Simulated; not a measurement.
# Charge states of H_i in BaH₂

An H interstitial, placed in a void with 4 neighbours (H_i) in BaH₂ (Pnma), in a supercell of 96 atoms. The total energies were computed with r²SCAN, at geometries from PBEsol. Zero on the horizontal axis is the valence edge.

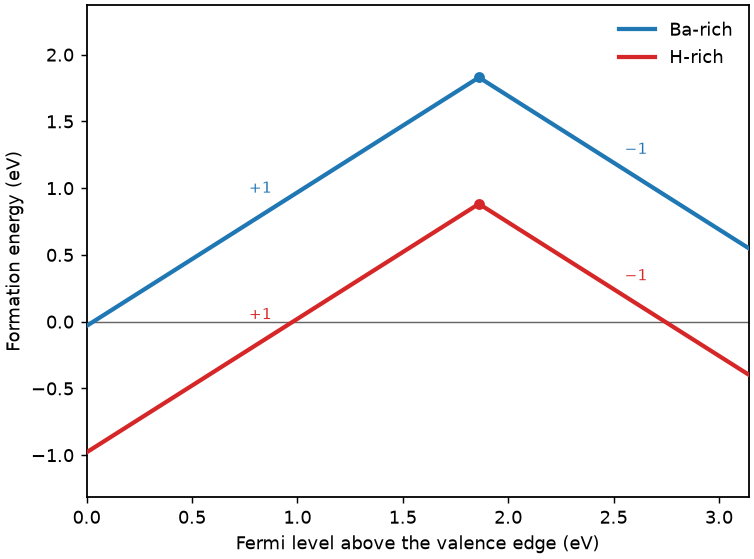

As the Fermi level rises through the gap, the lowest state goes +1 → −1. The transition level is ε(+1/−1) = 1.86 eV above the valence edge. 0 is never the lowest state: the defect goes from +1 straight to −1, which is called negative-U behaviour. Going from Ba-rich to H-rich conditions lowers all formation energies by 0.95 eV and leaves the transition levels where they are. Under Ba-rich and H-rich conditions the energy falls below zero for some positions of the Fermi level, where the crystal would take up the defect by itself. Each limit is set by that element alone; where another compound of these elements is stable, the true range is narrower. Charge states from +1 to −1 were run. Only this site was run; in some charge states another one may be lower. Charged states carry corrections for the periodic images and the potential's zero, of up to 0.16 eV. The gap is 3.14 eV in r²SCAN, as a rule still less than the measured one.

Measured cost of this study's runs, whether or not they are used above, all on 4 threads of Intel Xeon 6975P-C (Granite Rapids), shared host:

| run | level | formula | atoms | charge | k-mesh | cutoff | wall time |
| --- | --- | --- | --- | --- | --- | --- | --- |
| SCF | r2SCAN | Ba32H65 | 97 | -1 | 1×1×1 | 500 eV | 28 s |
| SCF and fields at the nuclei | r2SCAN, spin-polarised | Ba32H65 | 97 | 0 | 1×1×1 | 500 eV | 81 s |
| SCF | r2SCAN | Ba32H65 | 97 | +1 | 1×1×1 | 500 eV | 32 s |
| SCF | r2SCAN | BaH2 | 24 | 0 | 2×1×2 | 500 eV | 3.9 s |
| SCF and bands | r2SCAN | BaH2 | 12 | 0 | 4×7×4 | 500 eV | 42 s |
| place-levels (post-processing) | r2SCAN | Ba32H65 | 97 | 0 | – | – | 0.24 s |

Each time is that of one step. Some steps read the files of earlier runs, which need not all be listed here.
